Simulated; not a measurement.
# Neighbours in BaZn₂As₂, shell by shell

BaZn₂As₂ in the tetragonal space group I4/mmm, with a = 4.076 Å and c = 13.317 Å. Cell and atoms were relaxed with PBEsol.

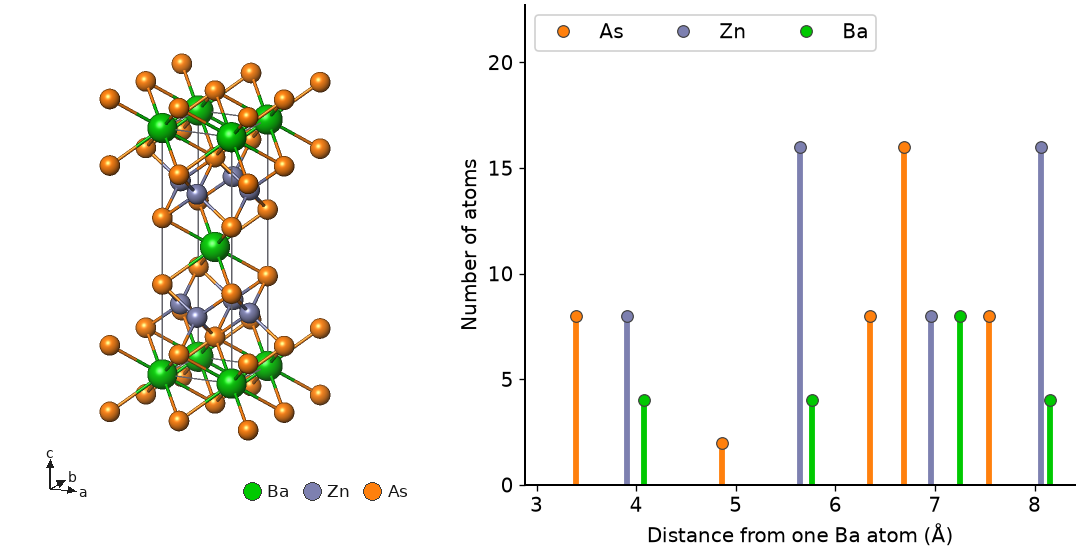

Counting outward from one Ba, the atoms come in shells: 8 As at 3.40 Å, 8 Zn at 3.90 Å, 4 Ba at 4.08 Å and 2 As at 4.86 Å. These are the distances at which a pair distribution function of the crystal peaks. The nearest other Ba atoms lie 4.08 Å away, 1.20 times as far as the first shell.

| distance (Å) | element | atoms |
| --- | --- | --- |
| 3.397 | As | 8 |
| 3.904 | Zn | 8 |
| 4.076 | Ba | 4 |
| 4.861 | As | 2 |
| 5.644 | Zn | 16 |
| 5.765 | Ba | 4 |
| 6.344 | As | 8 |
| 6.691 | As | 16 |
| 6.962 | Zn | 8 |
| 7.256 | Ba | 8 |
| 7.541 | As | 8 |
| 8.068 | Zn | 16 |
| 8.153 | Ba | 4 |

Run time: 38 s on 8 threads of Arm Neoverse V1, shared host (cell relaxation, PBEsol, BaZn2As2, 5 atoms, k-mesh 10×10×10, cutoff 420 eV).
